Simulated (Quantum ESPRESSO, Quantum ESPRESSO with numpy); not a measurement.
# KBr: band edges, effective masses and transport, part 5 of 5

Aim: where do the bands of KBr have their extrema, how heavy are electrons and holes, and what Seebeck coefficient follows?

Quantum ESPRESSO 7.5; DFT LDA, scalar-relativistic, plane waves, PseudoDojo norm-conserving pseudopotentials.

So far. Step 6 (Bands along a path): The path shows an indirect gap of 4.03 eV (valence top at M, conduction bottom at Γ). The least direct gap is 4.36 eV. Step 7 (Effective masses): The refined gap is 4.034 eV, within a few meV of the value on the ground-state mesh.

**8. Transport from the interpolated bands**

Boltzmann transport with one relaxation time: doping only moves the chemical potential, and τ drops out of the Seebeck and Hall coefficients.

This step: DFT LDA, scalar-relativistic, plane waves, PseudoDojo norm-conserving pseudopotentials (Quantum ESPRESSO with numpy post-processing).

Numbers from this step:

```yaml
hole_density_of_states_mass_at_300_k: 3.13 m_e, all valleys
electron_density_of_states_mass_at_300_k: 0.305 m_e, all valleys; rough where light
gap_used: 4.034 eV
```

Rigid bands, constant relaxation time; rows that the mesh does not resolve are left out; x, y and z agree. Transport, by row, the first 40 of 47 rows:

| T (K) | doping (cm^-3, + holes) | mu - E_VBM (eV) | S x (uV/K) | sigma/tau x (1/(Ω m s)) | kappa_e/tau x (W/(m K s)) | S² sigma/tau x (W/(m K² s)) | R_H, B along z (cm³/C) | Lorenz number (1e-8 V²/K²) | conductivity mass (m_e) | minority/majority carriers | mean S with tau ~ 1/DOS (uV/K) |
| --- | --- | --- | --- | --- | --- | --- | --- | --- | --- | --- | --- |
| 300 | -1.00e21 | 4.925 | -19.8 | 5.66e19 | 4.30e14 | 2.22e10 | -0.00613 | 2.54 | 0.498 | 2.60e-84 | 29.8 |
| 300 | -3.00e20 | 4.502 | -22.6 | 2.14e19 | 1.54e14 | 1.09e10 | -0.0206 | 2.41 | 0.395 | 1.10e-76 | -9.4 |
| 300 | -1.00e20 | 4.273 | -44.2 | 8.05e18 | 5.69e13 | 1.57e10 | -0.0624 | 2.35 | 0.35 | 2.30e-72 | -22.3 |
| 300 | -3.00e19 | 4.14 | -90.8 | 2.59e18 | 1.69e13 | 2.13e10 | -0.208 | 2.17 | 0.326 | 1.30e-69 | -63 |
| 300 | -1.00e19 | 4.076 | -158.9 | 8.88e17 | 5.31e12 | 2.24e10 | -0.622 | 1.99 | 0.317 | 4.70e-68 | -120.9 |
| 300 | -3.00e18 | 4.031 | -251 | 2.69e17 | 1.53e12 | 1.69e10 | -2.08 | 1.9 | 0.314 | 8.90e-67 | -205.5 |
| 300 | -1.00e18 | 3.998 | -342.1 | 8.99e16 | 5.02e11 | 1.05e10 | -6.24 | 1.86 | 0.314 | 9.40e-66 | -293.4 |
| 300 | -1.00e17 | 3.937 | -538.8 | 9.00e15 | 4.99e10 | 2.61e9 | -62.4 | 1.85 | 0.313 | 1.00e-63 | -488.5 |
| 300 | 1.00e17 | 0.1871 | 841.6 | 2.94e15 | 1.68e10 | 2.08e9 | 31.7 | 1.91 | 0.958 | 1.00e-63 | 785.4 |
| 300 | 1.00e18 | 0.1275 | 643.3 | 2.94e16 | 1.68e11 | 1.22e10 | 3.17 | 1.91 | 0.959 | 1.00e-65 | 587.1 |
| 300 | 3.00e18 | 0.099 | 548.7 | 8.82e16 | 5.05e11 | 2.65e10 | 1.06 | 1.91 | 0.959 | 1.10e-66 | 492.6 |
| 300 | 1.00e19 | 0.0674 | 445.4 | 2.94e17 | 1.68e12 | 5.83e10 | 0.316 | 1.91 | 0.959 | 1.00e-67 | 389.5 |
| 300 | 3.00e19 | 0.0378 | 352.1 | 8.79e17 | 5.08e12 | 1.09e11 | 0.105 | 1.92 | 0.961 | 1.10e-68 | 296.7 |
| 300 | 1.00e20 | 0.0025 | 252.8 | 2.91e18 | 1.72e13 | 1.86e11 | 0.0314 | 1.96 | 0.968 | 8.10e-70 | 199.1 |
| 300 | 3.00e20 | -0.0373 | 169.8 | 8.56e18 | 5.29e13 | 2.47e11 | 0.0103 | 2.06 | 0.988 | 5.80e-71 | 119.3 |
| 300 | 1.00e21 | -0.1023 | 98.9 | 2.70e19 | 1.83e14 | 2.64e11 | 0.0029 | 2.26 | 1.05 | 1.40e-72 | 52.5 |
| 600 | -1.00e21 | 4.908 | -38.5 | 5.65e19 | 8.99e14 | 8.39e10 | -0.00615 | 2.65 | 0.498 | 2.70e-42 | 28.6 |
| 600 | -3.00e20 | 4.496 | -45 | 2.12e19 | 2.98e14 | 4.28e10 | -0.0207 | 2.35 | 0.399 | 2.60e-38 | -19.4 |
| 600 | -1.00e20 | 4.263 | -85.2 | 7.92e18 | 1.04e14 | 5.75e10 | -0.0624 | 2.19 | 0.356 | 7.10e-36 | -49.9 |
| 600 | -3.00e19 | 4.119 | -156.7 | 2.52e18 | 3.01e13 | 6.19e10 | -0.208 | 1.99 | 0.335 | 3.80e-34 | -115.5 |
| 600 | -1.00e19 | 4.036 | -239.6 | 8.57e17 | 9.73e12 | 4.92e10 | -0.624 | 1.89 | 0.329 | 5.70e-33 | -194.1 |
| 600 | -3.00e18 | 3.964 | -338.9 | 2.59e17 | 2.88e12 | 2.97e10 | -2.08 | 1.85 | 0.326 | 7.60e-32 | -290.9 |
| 600 | -1.00e18 | 3.905 | -432.2 | 8.65e16 | 9.54e11 | 1.62e10 | -6.24 | 1.84 | 0.326 | 7.20e-31 | -383.4 |
| 600 | -1.00e17 | 3.784 | -630 | 8.66e15 | 9.52e10 | 3.44e9 | -62.4 | 1.83 | 0.325 | 7.40e-29 | -580.8 |
| 600 | 1.00e17 | 0.4354 | 951.8 | 2.66e15 | 3.39e10 | 2.41e9 | 28.9 | 2.12 | 1.06 | 7.40e-29 | 876.9 |
| 600 | 1.00e18 | 0.3163 | 753.4 | 2.66e16 | 3.39e11 | 1.51e10 | 2.89 | 2.12 | 1.06 | 7.40e-31 | 678.5 |
| 600 | 3.00e18 | 0.2594 | 658.8 | 7.98e16 | 1.02e12 | 3.47e10 | 0.962 | 2.12 | 1.06 | 8.20e-32 | 583.9 |
| 600 | 1.00e19 | 0.1969 | 555.2 | 2.66e17 | 3.39e12 | 8.20e10 | 0.288 | 2.12 | 1.06 | 7.40e-33 | 480.3 |
| 600 | 3.00e19 | 0.1394 | 461.1 | 7.97e17 | 1.02e13 | 1.69e11 | 0.0959 | 2.13 | 1.06 | 8.10e-34 | 386.2 |
| 600 | 1.00e20 | 0.0748 | 359.4 | 2.64e18 | 3.40e13 | 3.41e11 | 0.0286 | 2.14 | 1.07 | 7.00e-35 | 284.5 |
| 600 | 3.00e20 | 0.0114 | 270.2 | 7.83e18 | 1.02e14 | 5.72e11 | 0.00937 | 2.18 | 1.08 | 6.80e-36 | 195.2 |
| 600 | 1.00e21 | -0.0714 | 183.9 | 2.50e19 | 3.39e14 | 8.46e11 | 0.00264 | 2.26 | 1.13 | 4.10e-37 | 107.8 |
| 900 | -3.00e20 | 4.485 | -68 | 2.08e19 | 4.36e14 | 9.64e10 | -0.0208 | 2.32 | 0.405 | 2.50e-25 | -29.8 |
| 900 | -1.00e20 | 4.245 | -120.7 | 7.74e18 | 1.45e14 | 1.13e11 | -0.0626 | 2.08 | 0.364 | 1.70e-23 | -76.3 |
| 900 | -3.00e19 | 4.084 | -203.5 | 2.44e18 | 4.23e13 | 1.01e11 | -0.209 | 1.93 | 0.346 | 4.50e-22 | -155 |
| 900 | -1.00e19 | 3.978 | -291.2 | 8.26e17 | 1.39e13 | 7.01e10 | -0.626 | 1.86 | 0.341 | 5.30e-21 | -240.7 |
| 900 | -3.00e18 | 3.877 | -392.4 | 2.49e17 | 4.13e12 | 3.84e10 | -2.09 | 1.84 | 0.339 | 6.50e-20 | -340.9 |
| 900 | -1.00e18 | 3.79 | -486.3 | 8.33e16 | 1.37e12 | 1.97e10 | -6.26 | 1.83 | 0.338 | 6.00e-19 | -434.5 |
| 900 | -1.00e17 | 3.61 | -684.4 | 8.33e15 | 1.37e11 | 3.90e9 | -62.6 | 1.83 | 0.338 | 6.10e-17 | -632.4 |
| 900 | 1.00e17 | 0.7139 | 1025 | 2.39e15 | 4.28e10 | 2.51e9 | 25.2 | 1.99 | 1.18 | 6.10e-17 | 940.1 |

Mean of the diagonal. The Seebeck coefficient by p-type doping:

| p-type doping (cm^-3) | 300 K (μV/K) | 600 K (μV/K) | 900 K (μV/K) |
| --- | --- | --- | --- |
| 1.0e17 | 842 | 952 | 1025 |
| 1.0e18 | 643 | 753 | 826 |
| 3.0e18 | 549 | 659 | 732 |
| 1.0e19 | 445 | 555 | 628 |
| 3.0e19 | 352 | 461 | 534 |
| 1.0e20 | 253 | 359 | 431 |
| 3.0e20 | 170 | 270 | 339 |
| 1.0e21 | 98.9 | 184 | 245 |

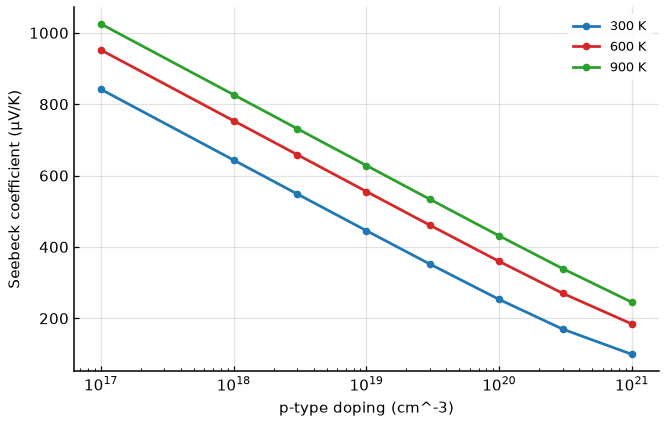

Seebeck coefficient, plotted against p-type doping.

The density of states has structure finer than the step of the table below, so its rows give means over 0.5 eV, whole bins alone (the curve runs from -1.5 to 5.5 eV). Peaks (eV: height): -0.34: 6.83.

The density of states by energy, zero at the valence-band maximum; means over each step:

| energy (eV) | density of states (states/eV/cell) |
| --- | --- |
| -1.0 | 2.19 |
| -0.5 | 3.32 |
| 0.0 | 0.516 |
| 0.5 | 0 |
| 1.0 | 0 |
| 1.5 | 0 |
| 2.0 | 0 |
| 2.5 | 0 |
| 3.0 | 0 |
| 3.5 | 0 |
| 4.0 | 0.00947 |
| 4.5 | 0.0614 |
| 5.0 | 0.255 |

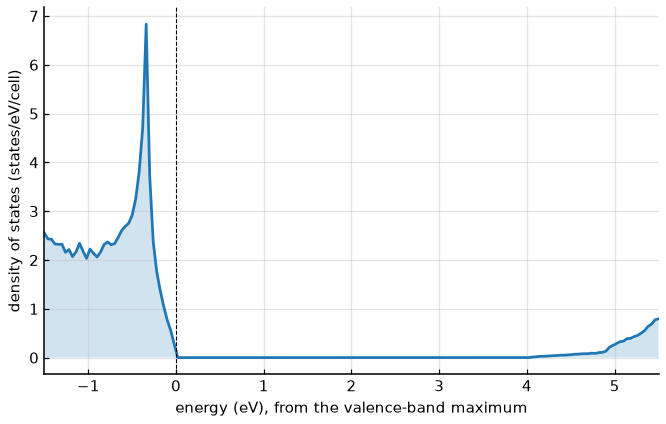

Density of states, plotted against energy.

Settings: bands on 18×18×18 points, 1452 star functions (5 a point), sums on 105×105×105; no shift of the gap.

The thermal density-of-states mass of electrons, 0.30 mₑ, agrees with 0.30 mₑ from the curvature and the valley count.

**9. Summary of results**

```yaml
gap: 4.034 eV, indirect
valence_band_maximum: M
conduction_band_minimum: Γ
electron_masses_m: 0.301, 0.301, 0.301
hole_masses_m: 0.377, 2.73, 2.73
hole_valleys: 3
seebeck_coefficient_at_300_k_n_type_1e19_cm_minus3_x_y_z: -159, -159, -159 µV/K
seebeck_coefficient_at_300_k_p_type_1e19_cm_minus3_x_y_z: 445, 445, 445 µV/K
```

In words: KBr has an indirect gap of 4.03 eV at this level, from M to Γ, with conductivity masses of 0.30 mₑ (from the curvature) for electrons and 0.89 mₑ for holes. The conduction valley is nearly isotropic. At 1e20 cm⁻³ and 300 K the power factor over τ is larger for holes, by a factor of 12; equal relaxation times are assumed, which favours heavy bands. Between 1e17 and 1e18 cm⁻³ the Seebeck coefficient of holes falls by 198 µV/K, the (k/e) ln 10 = 198 µV/K a decade of a non-degenerate gas. Holes in wide-gap halides tend to trap themselves and hop, and such crystals are hard to dope, so the p-type rows are formal. Semilocal functionals usually give gaps that are too small, and light masses that are too light along with them. Spin–orbit coupling is left out, which can shift and split bands of the heavier elements.

Wall times in the study that this comes from, which may hold more runs than are used here (Quantum ESPRESSO's pw.x, LDA, KBr, 2 atoms, cutoff 72 Ry), all on 4 MPI ranks of Arm Neoverse V1, shared host:

| run | k-mesh | dense mesh | runs | wall time |
| --- | --- | --- | --- | --- |
| SCF | 4×4×4 | – | 1 | 3.3 s |
| cell relaxation | 6×6×6 | – | 1 | 35 s |
| SCF | 6×6×6 | – | 1 | 4.3 s |
| states at fixed density | 18×18×18 | 18×18×18 | 1 | 40 s |
| bands at fixed density | – | – | 2 | 9.7 to 34 s each |

Each time is that of one step. Some steps read the files of earlier runs, which need not all be listed here.

[Launcher and loader lines and one remark on files are left out of these logs.]

[Logs are printed without paths, hosts, clocks, repeated set-up lines and the standing remarks that a program may print on its own settings, such as how far it seeks lower states.]

[Hosts, paths, dates, database ids (printed as entryN), source tags and the programs' standing remarks are cut or masked in the printed files.]
